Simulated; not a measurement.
# Infrared lines of ThCl₄

ThCl₄ in the tetragonal space group I4₁/amd, a = 8.454 Å and c = 7.522 Å. The modes were computed with PBEsol by linear response (a plane-wave cutoff of 420 eV and 4 × 4 × 4 k-points). Each line is drawn with a width of 6 cm⁻¹, chosen for the plot; the lines are those of transverse modes, and the longitudinal ones of polar modes lie higher.

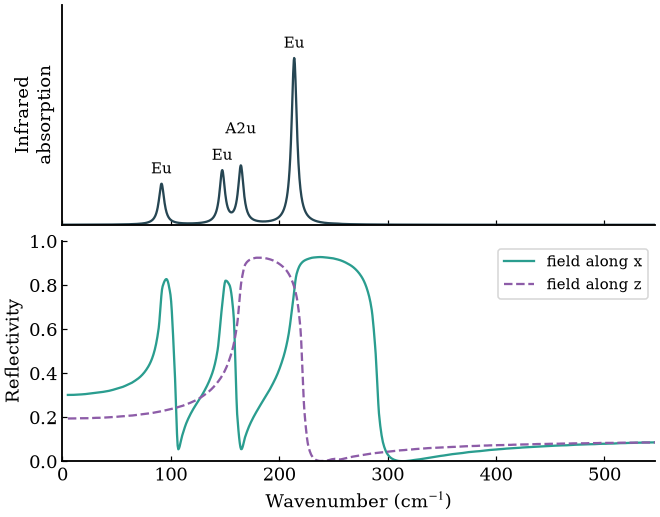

The primitive cell has ten atoms, so there are 27 optical modes at the zone centre; they fall on 20 frequencies. In the infrared spectrum the Eu mode at 213.8 cm⁻¹ stands out. With the field along x more than 80 % of the light is reflected from about 95 to 95 cm⁻¹, from about 150 to 155 cm⁻¹ and from about 215 to 280 cm⁻¹: reststrahlen bands. The reflectivity treats each mode as an oscillator whose damping is assumed to be 2 % of its frequency.

Measured cost: 8.2 s on 1 × NVIDIA GB200 with 16 threads of Arm Neoverse V2, shared host (DFPT phonons, PBEsol, ThCl4, 10 atoms, k-mesh 4×4×4, cutoff 420 eV).
